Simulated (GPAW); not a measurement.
# Collinear magnetic orders of CrSBr monolayer with GPAW

Does CrSBr monolayer prefer parallel or opposed moments, or none?

Main program and level: GPAW 26.7.0; revPBE; plane waves with GPAW's PAW setups, scalar-relativistic.

Experimental background.

“A three-stage magnetic phase transition revealed in ultrahigh-quality van der Waals magnet CrSBr” (2022, arxiv:2203.09582) reports for CrSBr, orthorhombic layered van der Waals, by magnetization (vapor-solid grown single crystal, low temperature, field-polarised): moment (saturation moment per Cr, field along c) 2.75 μB [field-polarised saturation moment at low temperature, not the zero-field ordered local …].

Report form: the programs' logs are mostly left out.

### Step 1. Starting point

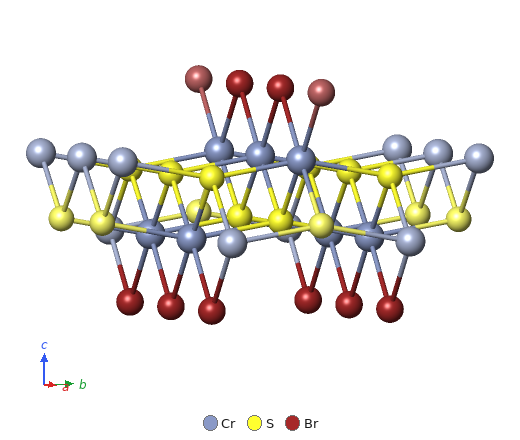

Start, viewed from the side, with the c axis up; chromium light blue, sulfur yellow, bromine red. 2×1×1 cells are drawn. Some periodic images of atoms are drawn too.

The cell holds 6 atoms: 2 Cr, 2 S and 2 Br. Its edges and angles: a = 3.540 Å, b = 4.755 Å, c = 20.608 Å, α = 90.0°, β = 90.0°, γ = 90.0°. It derives from CrSBr. one layer cut from the bulk crystal, unrelaxed, 15 A of vacuum. Vacuum lies along c.

### Step 2. Run 1 (ferro ++)

Parallel moments need no larger cell; this start tests for a ferromagnetic state only.

Contents of order1.py:

```python
import json
import numpy as np
from ase import Atoms
from ase.parallel import paropen, parprint
from gpaw import GPAW

atoms = Atoms(['Cr', 'S', 'S', 'Br', 'Cr', 'Br'],
    cell=[[3.540456, 0.0, 0.0],
         [0.0, 4.755472, 0.0],
         [0.0, 0.0, 20.607928]],
    scaled_positions=[[0.5, 0.0, 0.45061],
         [0.5, 0.5, 0.471284],
         [0.0, 0.0, 0.528716],
         [0.0, 0.0, 0.363938],
         [0.0, 0.5, 0.54939],
         [0.5, 0.5, 0.636062]],
    pbc=True,
    magmoms=[3.0, 0.0, 0.0, 0.0, 3.0, 0.0])
atoms.calc = GPAW(mode={'name': 'pw', 'ecut': 550},
    xc='revPBE',
    kpts={'size': (6, 6, 1), 'gamma': True},
    occupations={'name': 'fermi-dirac', 'width': 0.05},
    convergence={'density': 1e-05, 'energy': 1e-05},
    maxiter=200,
    symmetry={'tolerance': 1e-4},
    txt='order1.txt')
e = atoms.get_potential_energy(force_consistent=True)
res = {'free_energy': e, 'energy_sigma0': atoms.get_potential_energy(), 'fermi_energy': atoms.calc.get_fermi_level()}
res['moments'] = atoms.get_magnetic_moments().tolist()
res['total'] = atoms.get_magnetic_moment()
parprint('site moments (muB):', np.round(res['moments'], 3))
parprint(f"total moment: {res['total']:.3f} muB")
parprint(f'free energy: {e:.6f} eV')
atoms.calc.write('order1.gpw')
with paropen('results.json', 'w') as f:
    json.dump(res, f)
```

Launch:

```
OMP_NUM_THREADS=1 mpirun -n 2 gpaw python order1.py > order1.log
```

Run time: 2.1 min. Hardware: 2 MPI ranks of Intel Xeon Platinum 8559C (Emerald Rapids), shared host; peak memory 0.89 GiB; 4.2 min of CPU time.

Spin moment in the augmentation sphere by atom:

```
atom  spin moment in the augmentation sphere (μB)
 Cr1                                         2.81
  S2                                        -0.11
  S3                                        -0.11
 Br4                                         0.00
 Cr5                                         2.81
 Br6                                         0.00
```

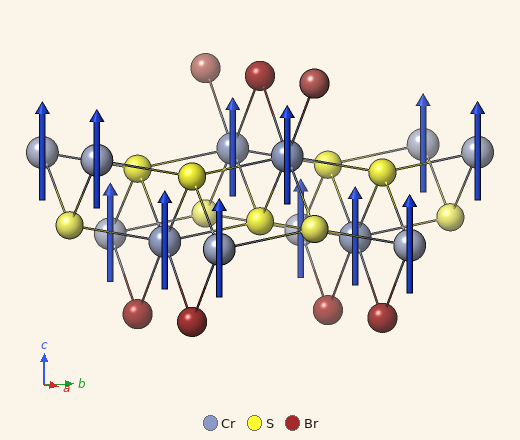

Spin moment in the augmentation sphere as arrows, the longest 2.81 μB. Up and down stand for the sign. Arrows give size and sign along the axis of quantisation, drawn up and down the page. Some periodic images of atoms are drawn too.

Numbers from this step:

```yaml
magnetization: 6 μB
final_state: ferromagnetic
```

After 16 cycles the largest moment stands at 2.81 μB.

### Step 3. Order 2, typed as antiferro +-

An opposed order shows whether the pairs that it reverses prefer unlike signs.

order2.py is the script of step 2 with these lines changed:

```diff
@@ -17,3 +17,3 @@
     pbc=True,
-    magmoms=[3.0, 0.0, 0.0, 0.0, 3.0, 0.0])
+    magmoms=[3.0, 0.0, 0.0, 0.0, -3.0, 0.0])
 atoms.calc = GPAW(mode={'name': 'pw', 'ecut': 550},
@@ -25,3 +25,3 @@
     symmetry={'tolerance': 1e-4},
-    txt='order1.txt')
+    txt='order2.txt')
 e = atoms.get_potential_energy(force_consistent=True)
@@ -33,3 +33,3 @@
 parprint(f'free energy: {e:.6f} eV')
-atoms.calc.write('order1.gpw')
+atoms.calc.write('order2.gpw')
 with paropen('results.json', 'w') as f:
```

Launch:

```
OMP_NUM_THREADS=1 mpirun -n 2 gpaw python order2.py > order2.log
```

Run time: 1.8 min. Hardware: 2 MPI ranks; peak memory 0.86 GiB.

Spin moment in the augmentation sphere by atom:

| atom | spin moment in the augmentation sphere (μB) |
| --- | --- |
| Cr1 | 2.73 |
| S2 | 0.02 |
| S3 | -0.02 |
| Br4 | -0.01 |
| Cr5 | -2.73 |
| Br6 | 0.01 |

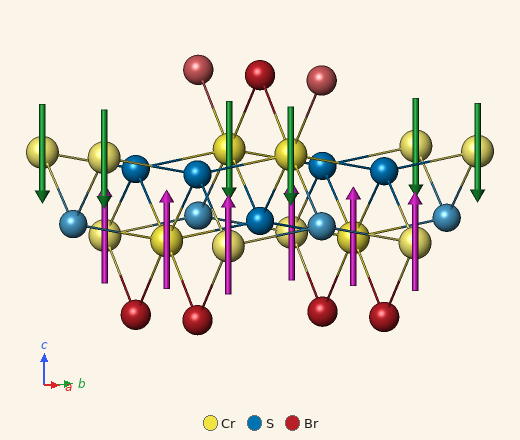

Spin moment in the augmentation sphere as arrows, the longest 2.73 μB. Up and down stand for the sign. Arrows give size and sign along the axis of quantisation, drawn up and down the page. The two directions have two colours. Some periodic images of atoms are drawn too.

This step gave:

| Property | Result |
| --- | --- |
| magnetization | 0 μB |
| final state | antiferromagnetic |

It lies 57.3 meV a seeded atom over the first start, and its largest moment is 2.73 μB against 2.81 μB.

### Step 4. Order 3, typed as no spin polarisation

A run without seeds gives the energy of the state without moments.

nospin.py is the script of step 3 with these lines changed:

```diff
@@ -16,4 +16,3 @@
          [0.5, 0.5, 0.636062]],
-    pbc=True,
-    magmoms=[3.0, 0.0, 0.0, 0.0, -3.0, 0.0])
+    pbc=True)
 atoms.calc = GPAW(mode={'name': 'pw', 'ecut': 550},
@@ -25,11 +24,7 @@
     symmetry={'tolerance': 1e-4},
-    txt='order2.txt')
+    txt='nospin.txt')
 e = atoms.get_potential_energy(force_consistent=True)
 res = {'free_energy': e, 'energy_sigma0': atoms.get_potential_energy(), 'fermi_energy': atoms.calc.get_fermi_level()}
-res['moments'] = atoms.get_magnetic_moments().tolist()
-res['total'] = atoms.get_magnetic_moment()
-parprint('site moments (muB):', np.round(res['moments'], 3))
-parprint(f"total moment: {res['total']:.3f} muB")
 parprint(f'free energy: {e:.6f} eV')
-atoms.calc.write('order2.gpw')
+atoms.calc.write('nospin.gpw')
 with paropen('results.json', 'w') as f:
```

Launch:

```
OMP_NUM_THREADS=1 mpirun -n 2 gpaw python nospin.py > nospin.log
```

Run time: 65 s. Hardware: 2 MPI ranks; peak memory 0.67 GiB.

Read from the output:

```
final state : non-magnetic (no spin polarisation)
```

It lies 1530 meV a seeded atom over the first start.

### Step 5. Another try

An input with a fault is tried, to see how the program answers.

Contents of run.py:

```python
import json
import numpy as np
from ase import Atoms
from ase.parallel import paropen, parprint
from gpaw import GPAW

atoms = Atoms(['Cr', 'S', 'S', 'Br', 'Cr', 'Br'],
    cell=[[3.540456, 0.0, 0.0],
         [0.0, 4.755472, 0.0],
         [0.0, 0.0, 20.607928]],
    scaled_positions=[[0.5, 0.0, 0.45061],
         [0.5, 0.5, 0.471284],
         [0.0, 0.0, 0.528716],
         [0.0, 0.0, 0.363938],
         [0.0, 0.5, 0.54939],
         [0.5, 0.5, 0.636062]],
    pbc=True,
    magmoms=[3.0, 0.0, 0.0, 0.0, 3.0, 0.0])
atoms.calc = GPAW(mode={'name': 'pw', 'ecut': 550},
    xc='revPBE',
    kpts={'size': (6, 6, 1), 'gamma': True},
    occupations={'name': 'fermi-dirac', 'width': 0.05},
    convergence={'density': 1e-05, 'energy': 1e-05},
    maxiter=100,
    mixer={'name': 'pulay', 'beta': 0.002, 'nmaxold': 1, 'weight': 100},
    symmetry={'tolerance': 1e-4},
    txt='run.txt')
e = atoms.get_potential_energy(force_consistent=True)
res = {'free_energy': e, 'energy_sigma0': atoms.get_potential_energy(), 'fermi_energy': atoms.calc.get_fermi_level()}
res['moments'] = atoms.get_magnetic_moments().tolist()
res['total'] = atoms.get_magnetic_moment()
parprint('site moments (muB):', np.round(res['moments'], 3))
parprint(f"total moment: {res['total']:.3f} muB")
parprint(f'free energy: {e:.6f} eV')
atoms.calc.write('run.gpw')
with paropen('results.json', 'w') as f:
    json.dump(res, f)
```

Launch:

```
OMP_NUM_THREADS=1 mpirun -n 2 gpaw python run.py > run.log
```

The job ended after 4 min (2 MPI ranks; peak memory 0.8 GiB).

The run was cut off at its time limit.

The fault put into the input: mixing far too weak.

Each cycle moves so little that the limit comes first; a larger step or a mixer with history is the cure.

### Step 6. Energies of the orders

These are free energies at a smearing of 0.05 eV, so its entropy term is in the differences. They are divided by the number of seeded atoms, so that cells of unlike size compare.

Orders:

```csv
start,final state,typed order kept,energy over the lowest (meV a seeded atom),largest site moment (μB),net moment (μB a primitive cell),mesh matched,CPU time (s)
ferro ++,ferromagnetic,yes,0,2.807,6,yes,251
antiferro +-,antiferromagnetic,yes,57.3,2.727,0,yes,210.3
no spin polarisation,non-magnetic,-,1530,0,0,yes,129.2
```

### Step 7. Results

- lowest state found: ferromagnetic (typed ferro ++)
- largest site moment: 2.81 μB
- next state: antiferromagnetic, 57.3 meV a seeded atom higher
- energy gained by spin polarisation: 1530 meV a seeded atom

**Reading.** The lowest state found is ferromagnetic, reached from the start ferro ++, with moments up to 2.81 μB. The next state costs 57 meV a seeded atom. Only 3 starts are shown; other collinear patterns, canted and longer-period orders are not. A measured saturation moment is set beside the cell's net spin moment, without the orbital part, divided by the number of magnetic atoms.

Calculation against experiment:

| quantity | measured | revPBE |
| --- | --- | --- |
| moment (Cr) (μB) | 2.75 | 3.00 (+9.1 %) |

Measured values from arxiv:2203.09582 (2022).

How well it matches: The moment is off by +9.1 %. No cell relaxation is part of this session.

[Logs and program files are shortened in this print: banners, set-up blocks, solver, clock and traceback lines can be left out without a mark of their own.]

[Logs are printed without paths, hosts, clocks, repeated set-up lines and the standing remarks that a program may print on its own settings, such as how far it seeks lower states.]

[Hosts, paths, dates, database ids (printed as entryN), source tags and the programs' standing remarks are cut or masked in the printed files.]

[Where a cell is said to come from a database of computed structures, the database is the Materials Project.]
